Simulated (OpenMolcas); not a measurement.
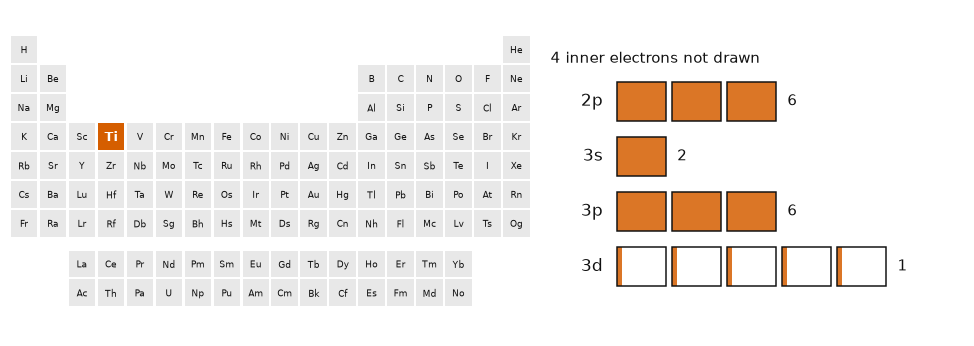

**Figure 1.** Left, the place of titanium in the periodic table; right, the outer shells of the leading configuration of the lowest level: a box for each of the 2l + 1 orbitals, shaded by the share of the shell that is filled, with the electron count at the right.

Multiconfigurational calculation for Ti³⁺

System: Ti³⁺, among 4 point charges of −1.5 e at 1.79 Å, tetrahedron (Td), whose field is part of the energies.
Method: state-averaged CASSCF, active space 1 electron in the shell 3d, basis ANO-RCC-VTZP, DKH2 scalar Hamiltonian, spin-orbit coupling by RASSI with atomic mean-field integrals (OpenMolcas).

The input:
```
&GATEWAY
Coord
1

Ti 0.0 0.0 0.0
Basis=ANO-RCC-VTZP
Group=NoSym
NoMove
AngMom=0.0 0.0 0.0
AMFI
XField
4 Angstrom 0
1.033457 1.033457 1.033457 -1.500000
1.033457 -1.033457 -1.033457 -1.500000
-1.033457 1.033457 -1.033457 -1.500000
-1.033457 -1.033457 1.033457 -1.500000
&SEWARD
&RASSCF
FileOrb=start.orb
Symmetry=1
Spin=2
nActEl=1 0 0
Inactive=9
Ras2=5
CIRoot=5 5 1
SDav=5
CIMx=300
Iter=120 100
PrWF=0.3
OrbListing=Nothing
MaxOrb=0
>>> COPY $Project.JobIph JOB001
&RASSI
NrOfJobIphs=1 5
1 2 3 4 5
IphNames
JOB001
EJob
SpinOrbit
DIPRint=1.0
SOCoupling=1000.0
Subsets=2
Property=9
'ANGMOM' 1 'ANGMOM' 2 'ANGMOM' 3 'MLTPL  1' 1 'MLTPL  1' 2 'MLTPL  1' 3
'AMFI' 1 'AMFI' 2 'AMFI' 3
SOProperty=3
'ANGMOM' 1 'ANGMOM' 2 'ANGMOM' 3
```

The file start.orb holds starting orbitals from an earlier step. A driver script formed the levels outside the program, from RASSI's spin-orbit matrix and the active-space energies, averaged over the components of each term or state.

Hardware: 1 thread of Intel Xeon @ 2.80GHz (Skylake/Cascade Lake), 24 GiB of memory available, shared host.

Command:
```bash
OMP_NUM_THREADS=1 MOLCAS_MEM=1689 MOLCAS_PROJECT=a pymolcas a.inp > a.log  # once for each step of the input, in one work folder
```

Output (extracts):
```
--- SEWARD ---
Basis set label: TI.ANO-RCC...6S5P3D2F1G.

      Electronic valence basis set:
      ------------------
      Associated Effective Charge  22.000000 au
      Associated Actual Charge     22.000000 au
      Nuclear Model: Point charge

      Shell  nPrim  nBasis  Cartesian Spherical Contaminant
         s      21       6        X
         p      15       5        X
         d      10       3                 X
         f       6       2                 X
         g       4       1                 X
                  Relativistic Douglas-Kroll-Hess integrals:
                    - DKH order of Hamiltonian: 2
                    - DKH order of Properties : 0
                  Atomic mean-field integrals
--- RASSCF ---
Wave function specifications:
      -----------------------------

      Number of closed shell electrons          18
      Number of electrons in active shells       1
      Max number of holes in RAS1 space          0
      Max nr of electrons in RAS3 space          0
      Number of inactive orbitals                9
      Number of active orbitals                  5
      Number of secondary orbitals              45
      Spin quantum number                      0.5
      State symmetry                             1
Orbital specifications:
      -----------------------

      Symmetry species                           1
                                                 a
      Frozen orbitals                            0
      Inactive orbitals                          9
      Active orbitals                            5
      RAS1 orbitals                              0
      RAS2 orbitals                              5
      RAS3 orbitals                              0
      Secondary orbitals                        45
      Deleted orbitals                           0
      Number of basis functions                 59
      Number of CSFs                             5
      Number of root(s) required                 5
      Iter CI   SX   CI       RASSCF       Energy    max ROT     max BLB   max BLB  Level Ln srch  Step   QN
          iter iter root      energy       change     param      element    value   shift minimum  type update
 Nr of preliminary CI iterations:   1
        1   1   13    0  -856.33077805    0.00E+00  -1.70E-01*   7  21 1 -2.35E-01*  0.42   0.00    SX    NO
        2   1   12    0  -856.40953573   -7.88E-02* -2.43E-02    6  17 1 -4.98E-02*  0.52   0.00    SX    NO
        3   1   11    0  -856.41237354   -2.84E-03* -9.36E-03    9  10 1  5.59E-03*  0.51   0.00    SX    NO
        4   1   10    0  -856.41256834   -1.95E-04*  2.59E-03    9  10 1  2.72E-03*  0.52   0.00    SX    NO
        5   1   10    0  -856.41258901   -2.07E-05*  1.43E-03    9  10 1  1.31E-03*  0.52   1.56    LS   YES
        6   1    8    0  -856.41259205   -3.04E-06*  1.33E-04    8  13 1  5.20E-04*  0.52   1.01    QN   YES
        7   1    8    0  -856.41259252   -4.68E-07*  6.84E-05    7  11 1  2.22E-04*  0.52   1.51    LS   YES
        8   1    8    0  -856.41259258   -6.08E-08* -8.12E-05    4  22 1 -1.54E-04*  0.52   1.00    QN   YES
        9   1    7    0  -856.41259260   -2.74E-08*  1.56E-05    9  26 1 -2.17E-05   0.52   1.11    QN   YES
       10   1    5    0  -856.41259261   -1.16E-09  -2.90E-06    7  18 1  5.02E-06   0.52   1.18    QN   YES
      Convergence after 10 iterations
       11   1    5    0  -856.41259261   -4.67E-11  -2.90E-06    9  20 1  7.19E-07   0.52   1.18    QN   YES
      Natural orbitals and occupation numbers for root  1
      sym 1:   0.000000   0.000000   1.000000   0.000000   0.000000
      Natural orbitals and occupation numbers for root  2
      sym 1:   1.000000   0.000000   0.000000   0.000000   0.000000
      Natural orbitals and occupation numbers for root  3
      sym 1:   1.000000  -0.000000  -0.000000   0.000000   0.000000
::    RASSCF root number  1 Total energy:   -856.42084636
::    RASSCF root number  2 Total energy:   -856.42084636
::    RASSCF root number  3 Total energy:   -856.40709010
::    RASSCF root number  4 Total energy:   -856.40709010
::    RASSCF root number  5 Total energy:   -856.40709010
--- RASSI ---
SPIN-FREE ENERGIES:
  (Shifted by EMIN (a.u.) =       -856.4208463628)

 SF State       Relative EMIN(au)   Rel lowest level(eV)    D:o, cm**(-1)      L_eff

     1             0.0000000000        0.0000000000              0.0000         2.0
     2             0.0000000000        0.0000000000              0.0000         2.0
     3             0.0137562610        0.3743269325           3019.1503         2.0
     4             0.0137562610        0.3743269325           3019.1503         2.0
     5             0.0137562610        0.3743269325           3019.1503         2.0
     Dipole printing threshold changed to   1.00000000E+00

++ Dipole transition strengths (spin-free states):
   -----------------------------------------------
     for osc. strength at least  1.00000000E+00

  ( Max oscillator strength is only    9.1218587844959592E-007 )
--
Eigenvalues of complex Hamiltonian:
   -----------------------------------
  (Shifted by EMIN (a.u.) =       -856.4208463628)

 SO State       Relative EMIN(au)   Rel lowest level(eV)    D:o, cm**(-1)     J-value

     1            -0.0000485976        0.0000000000              0.0000         1.5
     2            -0.0000485976        0.0000000000              0.0000         1.9
     3            -0.0000485976        0.0000000000              0.0000         1.6
     4            -0.0000485976        0.0000000000              0.0000         1.5
     5             0.0134879936        0.3683494109           2970.9384         1.8
     6             0.0134879936        0.3683494109           2970.9384         1.8
     7             0.0134879936        0.3683494109           2970.9384         1.3
     8             0.0134879936        0.3683494109           2970.9384         1.3
     9             0.0143899911        0.3928940121           3168.9039         1.9
    10             0.0143899911        0.3928940121           3168.9039         1.9
Weights of the five most important spin-orbit-free states for each spin-orbit state.

 SO State  Total energy (au)           Spin-free states, spin, and weights
 -------------------------------------------------------------------------------------------------------
    1        -0.000049       2 0.5  0.8478    1 0.5  0.1486    5 0.5  0.0018    3 0.5  0.0016    4 0.5  0.0001
    2        -0.000049       2 0.5  0.6726    1 0.5  0.3238    5 0.5  0.0017    4 0.5  0.0014    3 0.5  0.0005
    3        -0.000049       1 0.5  0.5359    2 0.5  0.4605    4 0.5  0.0012    5 0.5  0.0012    3 0.5  0.0012
    4        -0.000049       1 0.5  0.9845    2 0.5  0.0119    4 0.5  0.0021    3 0.5  0.0014    5 0.5  0.0001
    5         0.013488       5 0.5  0.6641    4 0.5  0.1665    3 0.5  0.1658    2 0.5  0.0035    1 0.5  0.0000
    6         0.013488       5 0.5  0.6641    4 0.5  0.1665    3 0.5  0.1658    2 0.5  0.0035    1 0.5  0.0000
    7         0.013488       3 0.5  0.4985    4 0.5  0.4978    1 0.5  0.0035    5 0.5  0.0001    2 0.5  0.0000
    8         0.013488       3 0.5  0.4985    4 0.5  0.4978    1 0.5  0.0035    5 0.5  0.0001    2 0.5  0.0000
    9         0.014390       4 0.5  0.3333    5 0.5  0.3333    3 0.5  0.3333    2 0.5  0.0000    1 0.5  0.0000
   10         0.014390       5 0.5  0.3333    3 0.5  0.3333    4 0.5  0.3333    1 0.5  0.0000    2 0.5  0.0000
 -------------------------------------------------------------------------------------------------------
```

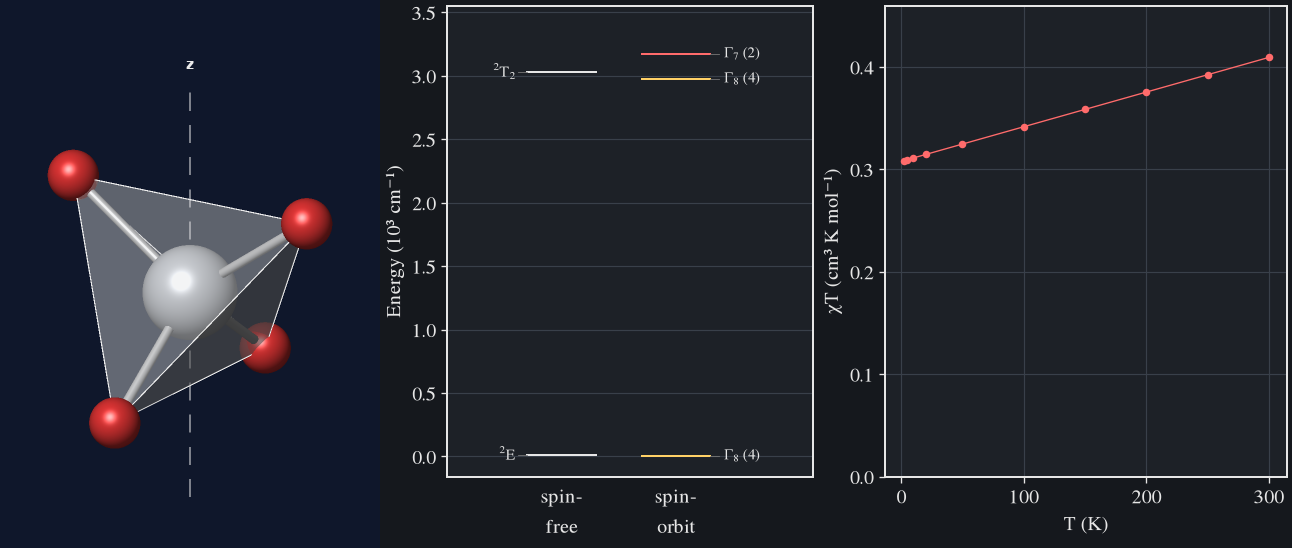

**Figure 2.** Ti³⁺ (3d) among 4 point charges of −1.5 e at 1.79 Å, arranged as: tetrahedron (Td), with its levels and susceptibility. Labels give the representation in O, Td, D4 or D3 as the site allows (double group for half-integer spin) where it could be assigned and, in brackets, the degeneracy; spin-free states, where drawn, share the zero of the spin-orbit levels. Powder susceptibility by Van Vleck's formula. The ground level is Γ₈, 4-fold degenerate, 100 % from states of spin multiplicity 2. The next level lies at 2,970 cm⁻¹ (Γ₈). The lowest spin-free state is ²E, from the free-ion D term; of the same spin there follows at 3,020 cm⁻¹ (²T₂) above it. A ligand-field fit to the spin-free states gives |10Dq| = 3,020 cm⁻¹. χT is 0.308 cm³ K mol⁻¹ at 2 K and 0.409 at 300 K, an effective moment of 1.81 μB.

Results in brief:

- outcome: converged
- energy of the lowest spin-free term: −856.42085 hartree
- energy of the lowest spin-orbit level: −856.42089 hartree
- largest spread among components of a term: 0.0 cm⁻¹
- wall time: 2.6 s

Remarks:

To bear in mind: point charges lack covalency, field too small at true ligand charges.
